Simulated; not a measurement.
# AlAsH4 (triplet): correlated methods under varied settings

Aim: run AlAsH4 (triplet) at one geometry under a spread of methods and options, and see what each costs and gives.

Computed with an electronic-structure code, Gaussian basis. Level: the settings change from run to run.

25 further runs of the same task are left out: 1 for a known fault of the program, 13 that didn't finish, 11 set aside as unsound or not needed.

## (1) The geometry

The geometry is a PBE0/def2-TZVP stationary point (not a proven minimum). No spin-orbit coupling is included. The filled d shell of As may be among the frozen orbitals whatever the setting's name suggests; the logs give the count.

6 atoms, charge 0, spin multiplicity 3.

Atoms are counted from 1 here; the program's logs count them from 0.

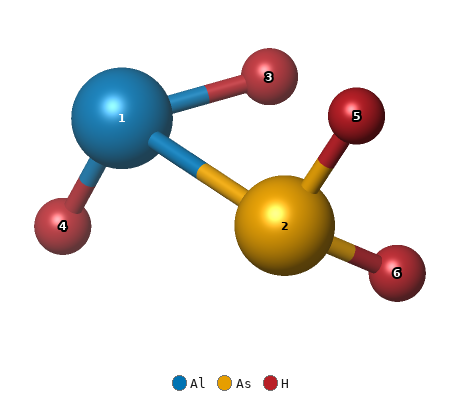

The geometry (aluminium blue, arsenic amber, hydrogen red); atoms are numbered from 1 in the order of the file.

## (2) BCCD/6-31G*

Input file in.yaml:

```yaml
crystal:
  periodic: [false, false, false]
  atoms:
    - {symbol: Al, position_ang: [0.058135, 0.092227, 1.881599]}
    - {symbol: As, position_ang: [0.016062, -0.047512, -0.695616]}
    - {symbol: H, position_ang: [-1.091638, 1.087023, 1.230058]}
    - {symbol: H, position_ang: [-0.486338, -1.297543, 2.448035]}
    - {symbol: H, position_ang: [0.248803, 1.377499, -1.155199]}
    - {symbol: H, position_ang: [-1.420944, -0.104175, -1.185263]}
basis:
  gaussian: {orbitals: "6-31G*"}
magnetization: {spin_polarized: false, initial_magnetization: 2}
hamiltonian: {xc: {name: PBE0}}
correlation: {method: bccd, electrons: outside_noble_gas}
scf: {lower_state_search: light}
```

Launch:

```
dft run in.yaml --threads 1 --pin off --events-out ev --progress --plain --max-ram 2393MiB
```

The program printed:

```text
Functional definition: PBE0
  name "PBE0"
  cite "Adamo & Barone, J. Chem. Phys. 110, 6158 (1999) doi:10.1063/1.478522"
  cite "Perdew, Burke & Ernzerhof, Phys. Rev. Lett. 77, 3865 (1996) doi:10.1103/PhysRevLett.77.3865"
  parent pbe
  parameter a = 0.25
  parameter kappa = 0.804
  parameter beta = 0.06672455060314922
  exchange = (1 - a)*pbe_x(kappa = kappa, mu = beta*pi^2/3) + a*exact_x
  correlation = pbe_c(beta = beta)
624 factors; integrals over basis functions are off by at most 9.1e-4 eV
mean field evaluation 1: about -67481.4542 eV, gradient 9.7e0 eV
mean field evaluation 2: about -67481.5067 eV, gradient 9.6e0 eV
mean field evaluation 4: about -67481.8736 eV, gradient 2.1e0 eV
mean field evaluation 8: about -67481.8903 eV, gradient 1.1e-1 eV
mean field evaluation 16: about -67481.8904 eV, gradient 1.8e-4 eV
mean field -67481.89035259 eV, -2479.9137295894 hartree, gradient 8.3e-6 eV, S^2 2.000000; 0 other end points of the search recorded, 0 dependent functions left out
19 core orbitals not correlated: weight in the atoms' cores, before any rotation towards them, 1.000 or more for the frozen orbitals, at most 0.000 for the correlated occupied ones
reference -67430.51677737 eV, -2478.0257855226 hartree; 7, 5 occupied and 36, 38 virtual orbitals, 624 factors
second order -4.03958393 eV of doubles, -0.29404939 eV of singles
cycle   1  -4.89089318 eV  change   -5.6e-1 eV  update   6.9e-2
cycle   2  -5.10458874 eV  change   -2.1e-1 eV  update   2.4e-2
cycle   3  -5.15411161 eV  change   -5.0e-2 eV  update   8.9e-3
cycle   4  -5.15440066 eV  change   -2.9e-4 eV  update   2.9e-3
cycle   5  -5.15411604 eV  change    2.8e-4 eV  update   9.9e-4
cycle   6  -5.15408232 eV  change    3.4e-5 eV  update   4.2e-4
cycle   7  -5.15409036 eV  change   -8.0e-6 eV  update   1.9e-4
cycle   8  -5.15411841 eV  change   -2.8e-5 eV  update   8.3e-5
cycle   9  -5.15410869 eV  change    9.7e-6 eV  update   3.8e-5
cycle  10  -5.15410494 eV  change    3.7e-6 eV  update   1.6e-5
cycle  11  -5.15410523 eV  change   -2.9e-7 eV  update   6.4e-6
Total energy: -67435.67088260 eV, -2478.2151953962 hartree
```

It took 3.8 s on 1 thread of Arm Neoverse V2, shared host.

From the report: correlation -5.1541 eV; largest double amplitude 0.03.

## (3) BCCD(T) on ROHF/cc-pVDZ

in.yaml, as its differences from that of step 2:

```diff
@@ -10,6 +10,5 @@
 basis:
-  gaussian: {orbitals: "6-31G*"}
+  gaussian: {orbitals: cc-pVDZ}
 magnetization: {spin_polarized: false, initial_magnetization: 2}
-hamiltonian: {xc: {name: PBE0}}
-correlation: {method: bccd, electrons: outside_noble_gas}
-scf: {lower_state_search: light}
+correlation: {method: bccd_t, electrons: outside_noble_gas}
+scf: {lower_state_search: off}
```

Same command.

The program printed:

```text
Functional definition: HF
  name "HF"
  cite "Fock, Z. Phys. 61, 126 (1930) doi:10.1007/BF01340294"
  parent pbe
  exchange = exact_x
  correlation = 0
these checks for a lower state are left out or cut short: stability, starts, cluster_reference, orbital_swaps, neighbouring_geometries, increment
681 factors; integrals over basis functions are off by at most 1.1e-3 eV
mean field evaluation 1: about -67437.6038 eV, gradient 1.0e1 eV
mean field evaluation 2: about -67437.6238 eV, gradient 1.0e1 eV
mean field evaluation 4: about -67438.6908 eV, gradient 1.2e0 eV
mean field evaluation 8: about -67438.7110 eV, gradient 7.5e-2 eV
mean field -67438.71133100 eV, -2478.3269298139 hartree, gradient 2.1e-6 eV, S^2 2.000000; 0 other end points of the search recorded, 0 dependent functions left out
19 core orbitals not correlated: weight in the atoms' cores, before any rotation towards them, 1.000 or more for the frozen orbitals, at most 0.000 for the correlated occupied ones
reference -67438.71133100 eV, -2478.3269298139 hartree; 7, 5 occupied and 39, 41 virtual orbitals, 681 factors
second order -4.58677321 eV of doubles, -0.07759105 eV of singles
cycle   1  -5.49045772 eV  change   -8.2e-1 eV  update   7.5e-2
cycle   2  -5.78902003 eV  change   -3.0e-1 eV  update   3.1e-2
cycle   3  -5.80793316 eV  change   -1.9e-2 eV  update   1.3e-2
cycle   4  -5.80010582 eV  change    7.8e-3 eV  update   6.9e-3
cycle   5  -5.79793536 eV  change    2.2e-3 eV  update   3.4e-3
cycle   6  -5.79738653 eV  change    5.5e-4 eV  update   1.3e-3
cycle   7  -5.79786500 eV  change   -4.8e-4 eV  update   5.4e-4
cycle   8  -5.79801226 eV  change   -1.5e-4 eV  update   2.3e-4
cycle   9  -5.79790551 eV  change    1.1e-4 eV  update   9.1e-5
cycle  10  -5.79790459 eV  change    9.2e-7 eV  update   3.9e-5
cycle  11  -5.79790720 eV  change   -2.6e-6 eV  update   1.7e-5
cycle  12  -5.79790848 eV  change   -1.3e-6 eV  update   6.6e-6
perturbative correction -0.15403548 eV, -0.0056606994 hartree
Total energy: -67444.66327496 eV, -2478.5456597200 hartree
Checks for a lower state left out: stability, starts, cluster_reference, orbital_swaps, neighbouring_geometries, increment
```

Run time: 2.3 s. Hardware: 1 thread of Arm Neoverse V2, shared host.

From the report: correlation -5.9519 eV; largest double amplitude 0.04.

## (4) HF/cc-pVDZ

in.yaml, as its differences from that of step 3:

```diff
@@ -11,4 +11,5 @@
   gaussian: {orbitals: cc-pVDZ}
-magnetization: {spin_polarized: false, initial_magnetization: 2}
-correlation: {method: bccd_t, electrons: outside_noble_gas}
-scf: {lower_state_search: off}
+magnetization: {spin_polarized: true, initial_magnetization: 2}
+hamiltonian: {xc: hf, pseudopotentials: {relativity: scalar}}
+accuracy: high
+output: {forces: true, orbitals: {seedname: orbitals}}
```

Same command.

The program printed:

```text
Functional definition: HF
  name "HF"
  cite "Fock, Z. Phys. 61, 126 (1930) doi:10.1007/BF01340294"
  parent pbe
  exchange = exact_x
  correlation = 0
1454 factors; integrals over basis functions are off by at most 4.6e-9 eV
mean field evaluation 1: about -67976.3588 eV, gradient 8.6e0 eV
mean field evaluation 2: about -67976.3681 eV, gradient 8.6e0 eV
mean field evaluation 4: about -67977.5590 eV, gradient 9.9e-1 eV
mean field evaluation 8: about -67977.5854 eV, gradient 4.2e-3 eV
mean field -67977.58543536 eV, -2498.1301878871 hartree, gradient 3.0e-8 eV, S^2 2.017584; 0 other end points of the search recorded, 0 dependent functions left out
the calculation of the forces begins
reference -67977.58543536 eV, -2498.1301878871 hartree; 26, 24 occupied and 39, 41 virtual orbitals, 1454 factors
Total energy: -67977.58543536 eV, -2498.1301878871 hartree
Relativity: scalar
Atom 0 at     0.058135     0.092227     1.881599 Å, force    -0.271035     0.173054     0.481725 eV/Å
Atom 1 at     0.016062    -0.047512    -0.695616 Å, force    -0.274771     0.216772    -1.010732 eV/Å
Atom 2 at    -1.091638     1.087023     1.230058 Å, force     0.119960    -0.001789     0.340752 eV/Å
Atom 3 at    -0.486338    -1.297543     2.448035 Å, force     0.045087    -0.008424    -0.022998 eV/Å
Atom 4 at     0.248803     1.377499    -1.155199 Å, force     0.040886    -0.286349     0.082778 eV/Å
Atom 5 at    -1.420944    -0.104175    -1.185263 Å, force     0.339873    -0.093264     0.128476 eV/Å
Dipole moment:     0.080104     0.056843    -0.428363 e Å
```

Wall time 3.7 s (1 thread of Arm Neoverse V2, shared host).

From the report: ⟨S²⟩ of the determinant 2.018 (pure triplet: 2.00).

## (5) BCCD(T) on UHF/cc-pVDZ

in.yaml, as its differences from that of step 4:

```diff
@@ -12,4 +12,3 @@
 magnetization: {spin_polarized: true, initial_magnetization: 2}
-hamiltonian: {xc: hf, pseudopotentials: {relativity: scalar}}
-accuracy: high
-output: {forces: true, orbitals: {seedname: orbitals}}
+correlation: {method: bccd_t, electrons: outside_noble_gas, diis_vectors: 1}
+output: {forces: true}
```

Same command.

The program printed:

```text
Functional definition: HF
  name "HF"
  cite "Fock, Z. Phys. 61, 126 (1930) doi:10.1007/BF01340294"
  parent pbe
  exchange = exact_x
  correlation = 0
681 factors; integrals over basis functions are off by at most 1.1e-3 eV
mean field evaluation 1: about -67437.6049 eV, gradient 8.7e0 eV
mean field evaluation 2: about -67437.6251 eV, gradient 8.7e0 eV
mean field evaluation 4: about -67438.8197 eV, gradient 1.0e0 eV
mean field evaluation 8: about -67438.8472 eV, gradient 4.4e-3 eV
mean field evaluation 16: about -67438.8220 eV, gradient 2.2e-1 eV
mean field -67438.84719964 eV, -2478.3319228942 hartree, gradient 5.5e-6 eV, S^2 2.017771; 0 other end points of the search recorded, 0 dependent functions left out
19 core orbitals not correlated: weight in the atoms' cores, before any rotation towards them, 1.000 or more for the frozen orbitals, at most 0.000 for the correlated occupied ones
reference -67438.84719964 eV, -2478.3319228942 hartree; 7, 5 occupied and 39, 41 virtual orbitals, 681 factors
second order -4.52445111 eV of doubles, -0.00000000 eV of singles
cycle   1  -5.34944953 eV  change   -8.2e-1 eV  update   7.5e-2
cycle   2  -5.65775637 eV  change   -3.1e-1 eV  update   3.0e-2
cycle   3  -5.67362036 eV  change   -1.6e-2 eV  update   1.1e-2
cycle   4  -5.67130688 eV  change    2.3e-3 eV  update   5.3e-3
cycle   5  -5.66694051 eV  change    4.4e-3 eV  update   2.9e-3
cycle   6  -5.66540752 eV  change    1.5e-3 eV  update   1.4e-3
cycle   7  -5.66438712 eV  change    1.0e-3 eV  update   8.2e-4
cycle   8  -5.66439207 eV  change   -4.9e-6 eV  update   3.6e-4
cycle   9  -5.66435159 eV  change    4.0e-5 eV  update   2.0e-4
cycle  10  -5.66436270 eV  change   -1.1e-5 eV  update   1.1e-4
cycle  11  -5.66434841 eV  change    1.4e-5 eV  update   5.6e-5
cycle  12  -5.66435027 eV  change   -1.9e-6 eV  update   3.2e-5
cycle  13  -5.66434731 eV  change    3.0e-6 eV  update   2.0e-5
cycle  14  -5.66434762 eV  change   -3.0e-7 eV  update   1.3e-5
cycle  15  -5.66434664 eV  change    9.8e-7 eV  update   7.8e-6
cycle  16  -5.66434670 eV  change   -5.6e-8 eV  update   4.8e-6
cycle  17  -5.66434646 eV  change    2.4e-7 eV  update   3.1e-6
cycle  18  -5.66434642 eV  change    4.1e-8 eV  update   2.0e-6
cycle  19  -5.66434637 eV  change    4.6e-8 eV  update   1.3e-6
perturbative correction -0.15393325 eV, -0.0056569425 hartree
the calculation of the forces begins
Total energy: -67444.66547925 eV, -2478.5457407264 hartree
Atom 0 at     0.058135     0.092227     1.881599 Å, force    -0.071026     0.093731     0.312328 eV/Å
Atom 1 at     0.016062    -0.047512    -0.695616 Å, force     0.107985    -0.169697    -0.393114 eV/Å
Atom 2 at    -1.091638     1.087023     1.230058 Å, force     0.013170     0.036261     0.116651 eV/Å
Atom 3 at    -0.486338    -1.297543     2.448035 Å, force     0.006096    -0.051899     0.015251 eV/Å
Atom 4 at     0.248803     1.377499    -1.155199 Å, force     0.034428     0.115812    -0.035741 eV/Å
Atom 5 at    -1.420944    -0.104175    -1.185263 Å, force    -0.090653    -0.024208    -0.015376 eV/Å
Dipole moment:     0.040225     0.069034    -0.393333 e Å
```

It took 8.5 s on 1 thread of Arm Neoverse V2, shared host.

From the report: ⟨S²⟩ of the determinant 2.018 (pure triplet: 2.00); correlation -5.8183 eV; largest double amplitude 0.04.

## (6) CCSD on ROHF/STO-3G

in.yaml, as its differences from that of step 5:

```diff
@@ -10,5 +10,6 @@
 basis:
-  gaussian: {orbitals: cc-pVDZ}
-magnetization: {spin_polarized: true, initial_magnetization: 2}
-correlation: {method: bccd_t, electrons: outside_noble_gas, diis_vectors: 1}
+  gaussian: {orbitals: STO-3G}
+magnetization: {spin_polarized: false, initial_magnetization: 2}
+hamiltonian: {pseudopotentials: {relativity: none}}
+correlation: {method: ccsd, electrons: valence}
 output: {forces: true}
```

The command is unchanged.

The program printed:

```text
Functional definition: HF
  name "HF"
  cite "Fock, Z. Phys. 61, 126 (1930) doi:10.1007/BF01340294"
  parent pbe
  exchange = exact_x
  correlation = 0
325 factors; integrals over basis functions are off by at most 4.1e-5 eV
mean field evaluation 1: about -66680.1064 eV, gradient 9.1e0 eV
mean field evaluation 2: about -66680.1263 eV, gradient 9.1e0 eV
mean field evaluation 4: about -66681.0470 eV, gradient 8.0e-1 eV
mean field evaluation 8: about -66681.0632 eV, gradient 1.1e-2 eV
mean field evaluation 16: about -66681.0474 eV, gradient 2.6e-1 eV
mean field -66681.06316154 eV, -2450.4838731388 hartree, gradient 2.8e-6 eV, S^2 2.000000; 0 other end points of the search recorded, 0 dependent functions left out
14 core orbitals not correlated: weight in the atoms' cores, before any rotation towards them, 0.999 or more for the frozen orbitals, at most 0.000 for the correlated occupied ones
reference -66681.06316154 eV, -2450.4838731388 hartree; 12, 10 occupied and 5, 7 virtual orbitals, 325 factors
second order -1.50248156 eV of doubles, -0.04024801 eV of singles
cycle   1  -2.04598532 eV  change   -5.0e-1 eV  update   6.7e-2
cycle   2  -2.35524071 eV  change   -3.1e-1 eV  update   3.0e-2
cycle   3  -2.36328980 eV  change   -8.0e-3 eV  update   8.1e-3
cycle   4  -2.36784249 eV  change   -4.6e-3 eV  update   3.2e-3
cycle   5  -2.36802977 eV  change   -1.9e-4 eV  update   1.2e-3
cycle   6  -2.36756409 eV  change    4.7e-4 eV  update   5.1e-4
cycle   7  -2.36772028 eV  change   -1.6e-4 eV  update   1.8e-4
cycle   8  -2.36780550 eV  change   -8.5e-5 eV  update   7.8e-5
cycle   9  -2.36775536 eV  change    5.0e-5 eV  update   2.8e-5
cycle  10  -2.36775604 eV  change   -6.8e-7 eV  update   1.0e-5
cycle  11  -2.36774821 eV  change    7.8e-6 eV  update   4.6e-6
cycle  12  -2.36775215 eV  change   -3.9e-6 eV  update   1.8e-6
the calculation of the forces begins
Total energy: -66683.43091369 eV, -2450.5708864253 hartree
Atom 0 at     0.058135     0.092227     1.881599 Å, force    -1.045055    -0.187195    -0.084333 eV/Å
Atom 1 at     0.016062    -0.047512    -0.695616 Å, force    -0.312365     0.226277    -0.459367 eV/Å
Atom 2 at    -1.091638     1.087023     1.230058 Å, force     0.664675    -0.794681     0.841738 eV/Å
Atom 3 at    -0.486338    -1.297543     2.448035 Å, force     0.251762     1.213532    -0.666224 eV/Å
Atom 4 at     0.248803     1.377499    -1.155199 Å, force    -0.178618    -0.549218     0.171939 eV/Å
Atom 5 at    -1.420944    -0.104175    -1.185263 Å, force     0.619601     0.091285     0.196246 eV/Å
Dipole moment:     0.200408     0.205627    -0.246276 e Å
```

It took 0.78 s on 1 thread of Arm Neoverse V2, shared host.

From the report: correlation -2.3678 eV; T1 0.013; largest double amplitude 0.07.

[end of part 1 of 2]
